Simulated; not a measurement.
# Cost against accuracy in the optics of Si (model structure), part 2 of 2

Settings are changed, step by step, from a base run on Si (model structure). The structure is a model built here, which may or may not match a known phase.

DFT, PBE, plane-wave PAW, default files, scalar-relativistic, independent-particle optical response without local fields.

So far. Step 4 (Functional r2SCAN): The strongest peak goes from 3.85 to 4.25 eV, at 1.9 times the base run's time. Step 6 (Settings drawn wide): The strongest peak stays at 3.85 eV, at about the same cost.

## (7) Functional PBEsol

The cell stays as it is, so only the potential changes with the functional.

This step: DFT, PBEsol, plane-wave PAW, default files, scalar-relativistic, independent-particle optical response without local fields.

File input.yaml:

```yaml
crystal:
  lattice:
    - [3.8683149093, 3.2e-09, 0.0]
    - [1.9341574519, 3.3500589829, 0.0]
    - [0.0, 0.0, 15.45]
  atoms:
    - { symbol: Si, position: [0.0, 0.0, 0.4853466039] }
    - { symbol: Si, position: [0.3333333333, 0.3333333333, 0.5146533961] }
kpoints:
  mp_grid: { grid: [11, 11, 1] }
scf:
  occupations: { method: fermi_dirac, width: 0.05 }
hamiltonian:
  xc: pbesol
  pseudopotentials: { kind: paw }
output:
  optics:
    e_range: [0, 20]
    de: 0.05
    sigma: 0.15
    drude_damping: 0.05
    nscf_kmesh: { grid: [18, 18, 1] }
    bands: { spectra_wanted_up_to: 20 }
```

Started as:

```bash
> dft run input.yaml --threads 4 --pin off --max-ram 8192MiB --backend cpu --events-out ev --progress --plain --runs-dir out
```

Numbers of over 12 decimals in the logs are rounded to 6 here.

The program printed:

```text
[...]
Crystal: 2 atoms, lattice volume = 200.218 Å³
Basis set: ecut = 420 eV, 3939 PW (Γ)
Bands: 8, of which v1, the nominal top of the filled ones, is band 4 counted from 1 (3 counted from 0)
[...]
k-points: 16 of 121
[...]
SCF 1 converged in 8 iterations: F = -1241.544888 eV  dr2 = 7.51e-12
[...]
SCF converged after 8 iterations
Free energy (F): -1241.544888 eV
[...]
Fermi energy:    -2.437916 eV
[...]
(head of the table of spectra)
# intraband_term = drude
# n_periodic_directions = 2
[...]
# eps1_interband_at_0_completed(xx yy zz) = 23.055556 23.055556 1.974742
# k_sum = mesh_cells
# eps2_relative_error = 0.0004
# drude_weight_relative_error = 0.0013
# eps1_interband_at_0_relative_error = 0.0037
# f_sum_interband_n_eff(xx yy zz) = 7.143993 7.143993 7.022631
# f_sum_interband_n_eff_momentum_only(xx yy zz) = 8.660598 8.660598 8.804191
# fermi_ev = -2.428870
# fermi_mp_grid = 18 18 1
# fermi_mp_shift = 0 0 0
# occupation_method = fermi_dirac
# smearing_width_ev = 5e-2
# drude_damping_ev = 5e-2
[...]
# drude_plasma_energy_ev(xx yy zz) = 0.509487 0.509487 0.000000
# f_sum_intraband_n_eff(xx yy zz) = 0.037692 0.037692 0.000000
# f_sum_n_eff(xx yy zz) = 7.181685 7.181685 7.022631 of n_electrons = 8.000000
```

The job ended after 17 s (4 threads of Intel Xeon Platinum 8488C (Sapphire Rapids), shared host; peak memory 1.2 GiB; 64 s of CPU time).

Read-outs, printed or worked out from the files:

| Property | Result |
| --- | --- |
| strongest absorbance peak | 3.787 eV |
| peak absorbance | 26.05 % |
| spectra valid up to | 26.61 eV |
| electrons in the f-sum | 7.182 |

The absorbance of the free sheet has structure finer than the step of the table below, so its rows give means over 1 eV, whole bins alone (the curve runs from 0.3 to 20 eV). Peaks (eV: height): base run 1.6: 8.87, 3.9: 25.9; functional PBEsol 1.6: 8.94, 3.8: 26.0.

The runs together. The absorbance of the free sheet by photon energy; means over each step:

```tsv
photon energy (eV)	base run (%)	functional PBEsol (%)
1	3.87	3.95
2	4.59	4.57
3	2.23	2.63
4	17.5	17.9
5	8.45	8.04
6	4.62	4.43
7	2.71	2.63
8	1.73	1.67
9	1.16	1.13
10	1.03	1.01
11	0.744	0.721
12	0.736	0.710
13	0.588	0.570
14	0.433	0.417
15	0.397	0.380
16	0.318	0.308
17	0.251	0.238
18	0.197	0.192
19	0.174	0.169
```

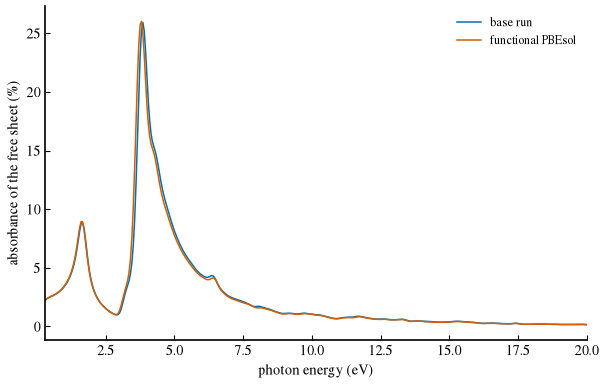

Absorbance of the free sheet, plotted against photon energy.

The strongest peak goes from 3.85 to 3.79 eV, at about the same cost.

## (8) Biaxial strain, x -4.0 %, y -4.0 %

How does the response follow a deformation of the cell?

This step: DFT, PBE, plane-wave PAW, default files, scalar-relativistic, independent-particle optical response without local fields.

input.yaml: that of step 7 with these lines changed.

```diff
@@ -2,4 +2,4 @@
   lattice:
-    - [3.8683149093, 3.2e-09, 0.0]
-    - [1.9341574519, 3.3500589829, 0.0]
+    - [3.7135823129, 3.1e-09, 0.0]
+    - [1.8567911538, 3.2160566236, 0.0]
     - [0.0, 0.0, 15.45]
@@ -13,3 +13,3 @@
 hamiltonian:
-  xc: pbesol
+  xc: pbe
   pseudopotentials: { kind: paw }
@@ -21,3 +21,3 @@
     drude_damping: 0.05
-    nscf_kmesh: { grid: [18, 18, 1] }
+    nscf_kmesh: { grid: [21, 21, 1] }
     bands: { spectra_wanted_up_to: 20 }
```

The program printed:

```text
[...]
Crystal: 2 atoms, lattice volume = 184.521 Å³
Basis set: ecut = 420 eV, 3639 PW (Γ)
Bands: 8, of which v1, the nominal top of the filled ones, is band 4 counted from 1 (3 counted from 0)
[...]
k-points: 16 of 121
[...]
SCF 1 converged in 8 iterations: F = -1270.187435 eV  dr2 = 3.59e-14
[...]
SCF converged after 8 iterations
Free energy (F): -1270.187435 eV
[...]
Fermi energy:    -2.177398 eV
[...]
(head of the table of spectra)
# intraband_term = drude
# n_periodic_directions = 2
[...]
# eps1_interband_at_0_completed(xx yy zz) = 23.048654 23.048654 2.010657
# k_sum = mesh_cells
# eps2_relative_error = 0.0003
# drude_weight_relative_error = 0.0013
# eps1_interband_at_0_relative_error = 0.0037
# f_sum_interband_n_eff(xx yy zz) = 7.092992 7.092992 6.984980
# f_sum_interband_n_eff_momentum_only(xx yy zz) = 8.628240 8.628240 8.807810
# fermi_ev = -2.164457
# fermi_mp_grid = 21 21 1
# fermi_mp_shift = 0 0 0
# occupation_method = fermi_dirac
# smearing_width_ev = 5e-2
# drude_damping_ev = 5e-2
[...]
# drude_plasma_energy_ev(xx yy zz) = 0.509523 0.509523 0.000000
# f_sum_intraband_n_eff(xx yy zz) = 0.034742 0.034742 0.000000
# f_sum_n_eff(xx yy zz) = 7.127734 7.127734 6.984980 of n_electrons = 8.000000
```

Elapsed: 20 s, on 4 threads; peak memory 1.2 GiB.

This step gave:

```
strongest absorbance peak                           : 4.186 eV
peak absorbance                                     : 26.01 %
bands summed                                        : 68
spectra valid up to                                 : 27.05 eV
program's estimate of the k-sum error in Im epsilon : 0.03 %
electrons in the f-sum                              : 7.128
```

The atoms keep their fractional positions in the strained cell; they aren't relaxed.

The absorbance of the free sheet has structure finer than the step of the table below, so its rows give means over 1 eV, whole bins alone (the curve runs from 0.3 to 20 eV). Peaks (eV: height): base run 1.6: 8.87, 3.9: 25.9; biaxial strain, x -4.0 %, y -4.0 % 1.7: 9.91, 4.2: 26.0.

The runs together. Absorbance of the free sheet against photon energy; means over each step:

```tsv
photon energy (eV)	base run (%)	biaxial strain, x -4.0 %, y -4.0 % (%)
1	3.87	3.89
2	4.59	5.37
3	2.23	1.06
4	17.5	15.4
5	8.45	11.0
6	4.62	5.61
7	2.71	3.47
8	1.73	2.12
9	1.16	1.47
10	1.03	1.15
11	0.744	0.876
12	0.736	0.734
13	0.588	0.696
14	0.433	0.553
15	0.397	0.421
16	0.318	0.403
17	0.251	0.310
18	0.197	0.259
19	0.174	0.189
```

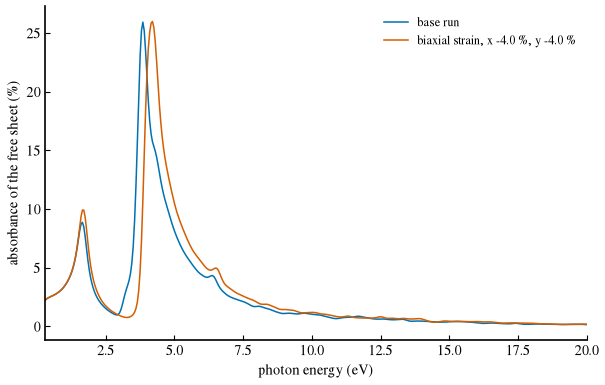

Absorbance of the free sheet, plotted against photon energy.

The strongest peak goes from 3.85 to 4.19 eV, at about the same cost.

## (9) Cost and result

Missteps, static runs and runs along another axis are left out of this table.

Times are for 4 threads of Intel Xeon Platinum 8488C (Sapphire Rapids), shared host. Results by setting:

```tsv
no.	run	strongest absorbance peak (eV)	time	memory (GiB)
1	spectrum	3.850	17 s	1.1
2	functional r2SCAN	4.247	32 s	1.6
3	settings drawn wide	3.850	17 s	1.1
4	functional PBEsol	3.787	17 s	1.2
5	biaxial strain, x -4.0 %, y -4.0 %	4.186	20 s	1.2
```

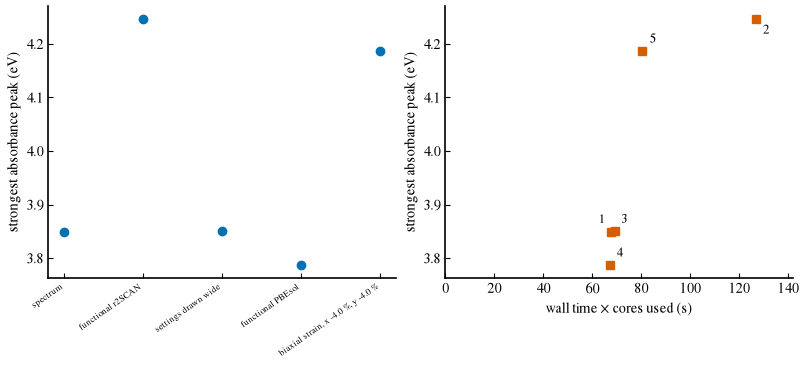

The series as plots; the last panel sets the first result against cost, with the runs numbered as in the table.

## (10) What came out

* strongest absorbance peak: 3.85 eV
* peak absorbance: 25.9 %

What this shows: In the base run the highest peak of the absorbance, the carriers’ rise at the lowest energies apart, is 25.9 % of normally incident light, at 3.85 eV (E ∥ x, up to 20 eV). The carriers' damping of 0.05 eV is typed, not computed; it shapes the response at the lowest energies. In the base run the cell is 15.4 Å high, and the in-plane polarisability is (ε − 1) times that height over 4π; a run in another cell uses its own height. The bands touch at points that the ground state's mesh misses, so this is a semimetal, and its carriers come from the smearing. The Fermi-Dirac width of 0.05 eV acts as an electron temperature of 580 K in the carriers' term.

[Logs are printed without paths, hosts, clocks, repeated set-up lines and the standing remarks that a program may print on its own settings, such as how far it seeks lower states.]

[Hosts, paths, dates, database ids (printed as entryN), source tags and the programs' standing remarks are cut or masked in the printed files.]
